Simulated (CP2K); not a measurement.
# PBE0/def2-TZVPP run of H2O2 (SMILES OO)

What is the energy change on altering one bond length of H2O2 at PBE0/def2-TZVPP? 

The results are computed with CP2K 2026.2.

1 further run of the same task is left out (set aside as unsound or not needed).

**What is known from experiment.**

Hydrogen peroxide is a twisted chain in which a single O–O bond joins two hydroxyl groups turned out of a common plane. In the gas the O–O bond is 1.4518 ± 0.0006 Å long and the O–H bond 0.962 ± 0.001 Å, with an H–O–O angle of 100.0 ± 0.1° and a dihedral angle of 113.7 ± 0.2° [2]. These are equilibrium parameters, fitted to the rotational constants of HOOH, HOOD and DOOD after coupled-cluster corrections for vibration [2]. They can be compared directly with a computed minimum, though they are not wholly independent of theory.

The measured rotational constants describe the vibrating molecule. For the ground state of HOOH, A, B and C are 301730.35, 26168.41 and 25158.11 MHz, and for DOOD 165084.51, 23328.73 and 22018.50 MHz, all quoted from earlier work [2]. Vibrational averaging places them below the constants of the static equilibrium structure, so a calculation at the minimum should give larger ones.

The two hydroxyl groups can also tunnel through the trans barrier between mirror-image forms, which splits the ground state. In HOOD, studied by submillimetre and far-infrared spectroscopy in a flowing gas of mixed isotopologues at room temperature, the splitting is 173461.54 ± 0.02 MHz [2], or roughly 6 cm⁻¹. The fit includes interaction between the two sublevels and gives each its own constants: A, B and C are 212836.71, 24848.38 and 23397.99 MHz in the lower, and 212665.34, 24812.97 and 23447.92 MHz in the upper, with fit uncertainties below 0.1 MHz [2]. A static calculation has no such splitting; it appears only when the torsional motion is solved on the potential. It also depends strongly on isotope, and in HOOH is roughly twice as large.

The infrared bands belong to H₂O₂ in ices and are doubtful as frequencies of the free molecule. After electron-irradiated water ice had been warmed to 170 K and most of the water had sublimed, the residue showed the asymmetric bend at 1389 cm⁻¹, the symmetric bend at 1454 cm⁻¹ and their combination at 2848 cm⁻¹ [3]. In the crystalline water ice at 12 K the combination band lay at 2851 ± 2 cm⁻¹ and was about 45 cm⁻¹ wide [3]. Hydrogen bonding stiffens the bends, the asymmetric one most, and so puts them well above their gas-phase positions. H₂¹⁸O₂, formed at 10 K in an ice grown from acetylene, ¹⁸O₂ and hydrogen atoms, absorbed at 832 and 1384 cm⁻¹ in reflection–absorption spectra [1]; the lower band is probably the O–O stretch.

Sources

[1] "Formation of complex molecules in translucent clouds: Acetaldehyde, vinyl alcohol, ketene, and ethanol via nonenergetic processing of C2H2 ice" (2020, arXiv:2002.06971)
[2] "Accidental Interaction in the Torsional Spectrum of Singly Deuterated Hydrogen Peroxide HOOD" (2021, arXiv:2105.09186)
[3] "Formation of Hydrogen, Oxygen, and Hydrogen Peroxide in Electron Irradiated Crystalline Water Ice" (2005, arXiv:astro-ph/0511548)

This is context; the session makes no direct comparison.

### Step 1. The structure to begin with

H2O2 has 4 atoms, charge 0, and is taken as a singlet. SMILES: `OO`. The shape is that of a PBE0-D4/def2-TZVP optimisation.

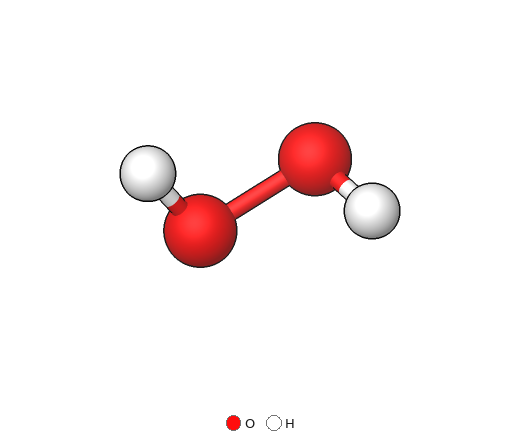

Viewed from a chosen angle; oxygen red, hydrogen white.

### Step 2. The energy at PBE0/def2-TZVPP

Input file job.inp:

```
&global
  project job
  run_type ENERGY
  print_level MEDIUM
&end

&force_eval
  method QUICKSTEP
  &dft
    basis_set_file_name ./def2_tzvpp.basis
    potential_file_name POTENTIAL
    &qs
      method GAPW
      eps_default 1.0E-10
    &end
    &mgrid
      cutoff 280
      rel_cutoff 50
      ngrids 4
    &end
    &poisson
      periodic NONE
      poisson_solver MULTIPOLE
    &end
    &scf
      scf_guess ATOMIC
      eps_scf 1.0E-06
      max_scf 40
      &ot
        minimizer DIIS
        preconditioner FULL_ALL
      &end
      &outer_scf
        eps_scf 1.0E-06
        max_scf 8
      &end
    &end
    &xc
      &xc_functional
        &hyb_gga_xc_pbeh
        &end
      &end
      &hf
        fraction 0.25
        &screening
          eps_schwarz 1.0E-10
        &end
        &memory
          max_memory 1050
        &end
      &end
    &end
    &print
      &moments
        periodic F
        reference COM
        max_moment 1
      &end
      &mo_cubes
        nlumo 5
        nhomo -1
        write_cube F
      &end
      &lowdin ON
      &end
      &hirshfeld OFF
      &end
      &mo_molden ON
        ndigits 8
        nlumo 5
      &end
    &end
  &end
  &subsys
    &cell
      abc 7.7 9.1 8.2
      periodic NONE
    &end
    &coord
      UNIT bohr
      O     -0.9199187    -1.0981199     0.0578256
      O      0.0912738     1.3764765     0.3909843
      H      0.3522449    -2.1108241     0.8832580
      H      0.4764000     1.8326564    -1.3320679
    &end
    &topology
      &center_coordinates
      &end
    &end
    &kind O
      basis_set def2-TZVPP
      potential ALL
      lebedev_grid 194
      radial_grid 100
    &end
    &kind H
      basis_set def2-TZVPP
      potential ALL
      lebedev_grid 194
      radial_grid 100
    &end
  &end
&end
```

Launch:

```console
$ OMP_NUM_THREADS=1 cp2k.psmp -i job.inp > job.out 2>&1
```

The program printed, cut to the lines that bear on the results:

```text
CP2K| version string:                                       CP2K version 2026.2
[...]
 GLOBAL| Method name                                                        CP2K
[...]
 GLOBAL| Run type                                                         ENERGY
[...]
 DFT| Spin restricted Kohn-Sham (RKS) calculation                            RKS
 DFT| Multiplicity                                                             1
[...]
 DFT| Charge                                                                   0
[...]
 FUNCTIONAL| HYB_GGA_XC_PBEH:
[...]
 QS| Method:                                                                GAPW
[...]
 QS| Density cutoff [a.u.]:                                                140.0
[...]
 QS| Relative density cutoff [a.u.]:                                        25.0
[...]
                             - Atoms:                                          4
[...]
                             - Spherical basis functions:                     90
[...]
 Number of electrons:                                                         18
[...]
     1 OT DIIS     0.15E+00    2.4     0.31487203      -142.9028182889 -1.43E+02
[...]
    31 OT DIIS     0.15E+00    0.8     0.00000090      -151.4575469339 -5.47E-10
  *** SCF run converged in    31 steps ***
[...]
  Overlap energy of the core charge distribution:               0.00000008864937
  Self energy of the core charge distribution:               -148.64118837347587
  Core Hamiltonian energy:                                    -11.92622795352924
  Hartree energy:                                              37.47612648486352
  Exchange-correlation energy:                                 -5.09835296507498
  Hartree-Fock Exchange energy:                                -4.27043504332192
[...]
 WARNING : did not converge in ot_eigensolver
 number of iterations          299  exceeded maximum
 current gradient / target gradient   8.3251915801888280E-004  /    1.0000000000000001E-005
[...]
                     Mulliken Population Analysis
 #  Atom  Element  Kind  Atomic population                           Net charge
       1     O        1          8.231890                             -0.231890
       2     O        1          8.231769                             -0.231769
       3     H        2          0.768102                              0.231898
       4     H        2          0.768239                              0.231761
 # Total charge                             18.000000                  0.000000
[...]
  Dipole moment [Debye]
    X=  0.1525861E+01 Y= -0.5135144E+00 Z= -0.8256257E+00  Total=      1.8093115
[...]
 WARNING : did not converge in ot_eigensolver
 number of iterations          299  exceeded maximum
 current gradient / target gradient   8.3251915770700185E-004  /    1.0000000000000001E-005
[...]
 HOMO - LUMO gap [eV] :    8.844618
 ENERGY| Total FORCE_EVAL ( QS ) energy [hartree]           -151.457546933900574
[...]
```

Run time: 29 s. Hardware: 1 thread of Arm Neoverse V2, shared host; peak memory 0.46 GiB.

### Step 3. The distorted shape at the same level

Input file molecule.xyz:

```xyz
4

O     -1.025388    -0.152357    -0.318858
O     -0.490288     1.157143    -0.142558
H      0.186400    -1.117000     0.467400
H     -0.286488     1.398543    -1.054358
```

Input file run.inp:

```
&GLOBAL
  PROJECT run
  RUN_TYPE ENERGY
  PRINT_LEVEL MEDIUM
&END
&FORCE_EVAL
  METHOD QUICKSTEP
  &DFT
    BASIS_SET_FILE_NAME ./def2_tzvpp.basis
    POTENTIAL_FILE_NAME POTENTIAL
    CHARGE 0
    MULTIPLICITY 1
    &QS
      METHOD GAPW
      EPS_DEFAULT 1.0E-10
    &END
    &MGRID
      CUTOFF 280
      REL_CUTOFF 50
      NGRIDS 4
    &END
    &POISSON
      PERIODIC NONE
      POISSON_SOLVER MULTIPOLE
    &END
    &SCF
      SCF_GUESS ATOMIC
      EPS_SCF 1.0E-07
      MAX_SCF 150
      ADDED_MOS 5
      &DIAGONALIZATION
        ALGORITHM STANDARD
      &END
      &MIXING
        METHOD DIRECT_P_MIXING
        ALPHA 0.4
      &END
    &END
    &XC
      &XC_FUNCTIONAL
        &HYB_GGA_XC_PBEH
        &END
      &END
      &HF
        FRACTION 0.25
        &SCREENING
          EPS_SCHWARZ 1.0E-10
          SCREEN_ON_INITIAL_P F
        &END
        &INTERACTION_POTENTIAL
          POTENTIAL_TYPE COULOMB
        &END
        &MEMORY
          MAX_MEMORY 1050
        &END
      &END
    &END
    &PRINT
      &MOMENTS
        PERIODIC F
        REFERENCE COM
        MAX_MOMENT 1
      &END
      &MO ON
        ENERGIES T
        OCCUPATION_NUMBERS T
        NDIGITS 6
        &EACH
          QS_SCF 0
        &END
        ADD_LAST NUMERIC
      &END
      &LOWDIN ON
      &END
      &HIRSHFELD OFF
      &END
      &MO_MOLDEN ON
        NDIGITS 8
      &END
    &END
  &END
  &SUBSYS
    &CELL
      ABC [angstrom] 8.2 9.5 8.5
      PERIODIC NONE
    &END
    &TOPOLOGY
      COORD_FILE_NAME molecule.xyz
      COORD_FILE_FORMAT XYZ
      &CENTER_COORDINATES
      &END
    &END
    &KIND O
      BASIS_SET def2-TZVPP
      POTENTIAL ALL
      LEBEDEV_GRID 194
      RADIAL_GRID 100
    &END
    &KIND H
      BASIS_SET def2-TZVPP
      POTENTIAL ALL
      LEBEDEV_GRID 194
      RADIAL_GRID 100
    &END
  &END
&END
```

Launch:

```console
$ OMP_NUM_THREADS=1 cp2k.psmp -i run.inp > run.out 2>&1
```

The program printed, cut to the lines that bear on the results:

```text
CP2K| version string:                                       CP2K version 2026.2
[...]
 GLOBAL| Method name                                                        CP2K
[...]
 GLOBAL| Run type                                                         ENERGY
[...]
 DFT| Spin restricted Kohn-Sham (RKS) calculation                            RKS
 DFT| Multiplicity                                                             1
[...]
 DFT| Charge                                                                   0
[...]
 FUNCTIONAL| HYB_GGA_XC_PBEH:
[...]
 QS| Method:                                                                GAPW
[...]
 QS| Density cutoff [a.u.]:                                                140.0
[...]
 QS| Relative density cutoff [a.u.]:                                        25.0
[...]
                             - Atoms:                                          4
[...]
                             - Spherical basis functions:                     90
[...]
 Number of electrons:                                                         18
[...]
     1 P_Mix/Diag. 0.40E+00    2.5     0.25026971      -151.3163835352 -1.51E+02
[...]
    23 DIIS/Diag.  0.21E-06    0.8     0.00000006      -151.3224177765  0.00E+00
  *** SCF run converged in    23 steps ***
[...]
  Overlap energy of the core charge distribution:               0.00000004432218
  Self energy of the core charge distribution:               -148.64118837347587
  Core Hamiltonian energy:                                    -12.44064383839767
  Hartree energy:                                              38.10561234615227
  Exchange-correlation energy:                                 -4.98878613677300
  Hartree-Fock Exchange energy:                                -4.20345065839153
[...]
                     Mulliken Population Analysis
 #  Atom  Element  Kind  Atomic population                           Net charge
       1     O        1          8.241735                             -0.241735
       2     O        1          8.172180                             -0.172180
       3     H        2          0.817314                              0.182686
       4     H        2          0.768771                              0.231229
 # Total charge                             18.000000                 -0.000000
[...]
 ENERGY| Total FORCE_EVAL ( QS ) energy [hartree]           -151.322417776527345
[...]
```

Run time: 22 s. Hardware: 1 thread of Arm Neoverse V2, shared host; peak memory 0.49 GiB.

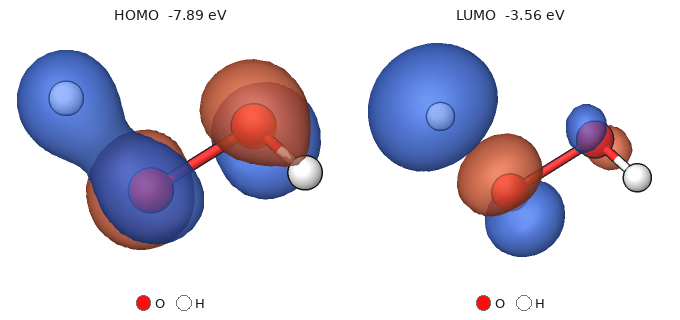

Frontier orbitals of this run, surfaces at ±0.2 Å^-3/2.

### Step 4. Results

At PBE0/def2-TZVPP:

| quantity | value |
| --- | --- |
| first shape: total energy | -151.45755 Eh |
| first shape: dipole moment | 1.81 D |
| first shape: HOMO energy | -8.13 eV |
| first shape: LUMO energy | 0.72 eV |
| first shape: HOMO–LUMO gap | 8.84 eV |
| distorted shape: total energy | -151.32242 Eh |
| distorted shape: dipole moment | 1.79 D |
| distorted shape: HOMO energy | -7.89 eV |
| distorted shape: LUMO energy | -3.56 eV |
| distorted shape: HOMO–LUMO gap | 4.34 eV |
| energy change with the O1–H3 bond stretched from 0.965 to 1.737 Å | 3.677 eV |

**Reading.** With the O1–H3 bond stretched from 0.965 to 1.737 Å the energy rises by 3.68 eV (85 kcal/mol). A restricted reference can't describe the breaking bond well at this length.
